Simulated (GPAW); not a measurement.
# What local fields do to TlBr

TlBr (space group Pm3̄m, No. 221), with a = 4.046 Å. The response was computed with PBE in GPAW, in the random-phase approximation with local fields, on a mesh of 12 × 12 × 12 k-points, with Lorentzian lines of 0.20 eV full width, widened afterwards by a Gaussian of 0.31 eV to dampen the ripples of the k-mesh.

An outer field makes the electrons answer unevenly within the cell, and that unevenness acts back on them. Leaving it out gives the dashed curve.

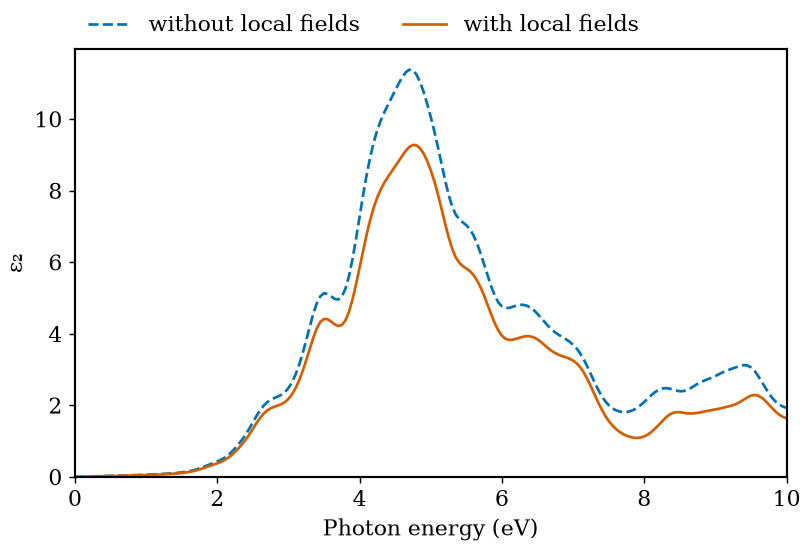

Local fields take the electrons' dielectric constant ε∞ from 6.17 to 5.32, a change of −13.7 %. Over the range shown they shrink the area under ε₂ by 19 %. The tallest peak of ε₂ stays near 4.8 eV while its height goes from 11.4 to 9.28.

Small bumps, above all near the onset, can be left over from the k-mesh. Excitons are missing, so measured absorption is stronger near its onset. PBE as a rule gives too small a gap, while the missing spin–orbit coupling, sizeable for Tl, as a rule widens it.

Measured cost of this study's runs, whether or not they are used above (GPAW, PBE, TlBr, 2 atoms, cutoff 450 eV), all on 1 thread of Arm Neoverse V2, shared host:

| run | k-mesh | local-field cutoff | wall time |
| --- | --- | --- | --- |
| SCF | 6×6×6 | – | 4.8 s |
| states at fixed density | 12×12×12 | – | 94 s |
| dielectric function | 12×12×12 | 60 eV | 12 s |

Each time is that of one step. Some steps read the files of earlier runs, which need not all be listed here.
